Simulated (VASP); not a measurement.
# Neighbours in Cr₂B, shell by shell

Cr₂B (space group Fddd, No. 70), a = 4.185 Å, b = 7.290 Å and c = 14.498 Å. Cell and atoms were relaxed with r²SCAN in VASP.

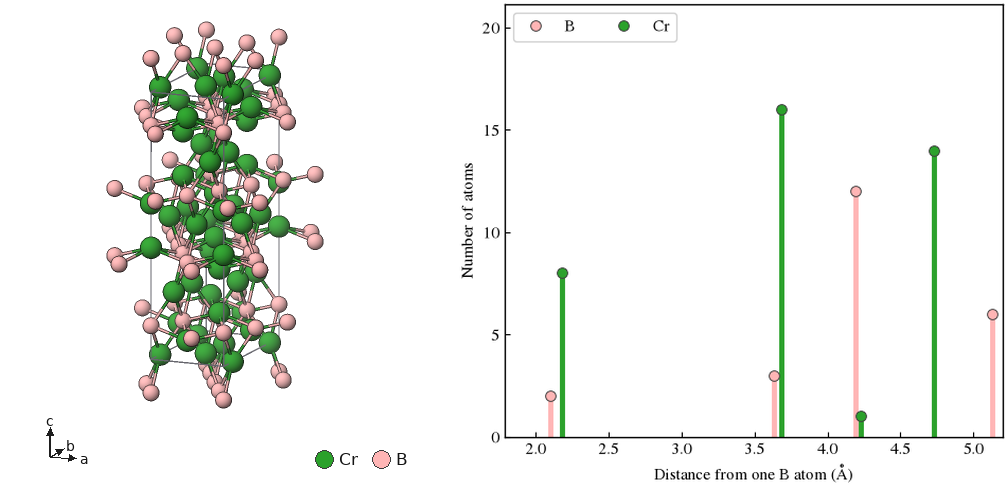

Counting outward from one B, the atoms come in shells: 2 B at 2.10 Å, 8 Cr at 2.18 Å, 3 B at 3.63 Å and 16 Cr at 3.68 Å. These are the distances at which a pair distribution function of the crystal peaks. The nearest atoms are B themselves.

| distance (Å) | element | atoms |
| --- | --- | --- |
| 2.102 | B | 2 |
| 2.182 | Cr | 8 |
| 3.634 | B | 3 |
| 3.682 | Cr | 16 |
| 4.190 | B | 12 |
| 4.226 | Cr | 1 |
| 4.727 | Cr | 14 |
| 5.129 | B | 6 |

Run time: 10 min on 8 MPI ranks of Intel Xeon 6975P-C (Granite Rapids), shared host (VASP, cell relaxation, r2SCAN, spin-polarised, Cr2B, 12 atoms, k-mesh 6×6×6, cutoff 420 eV).
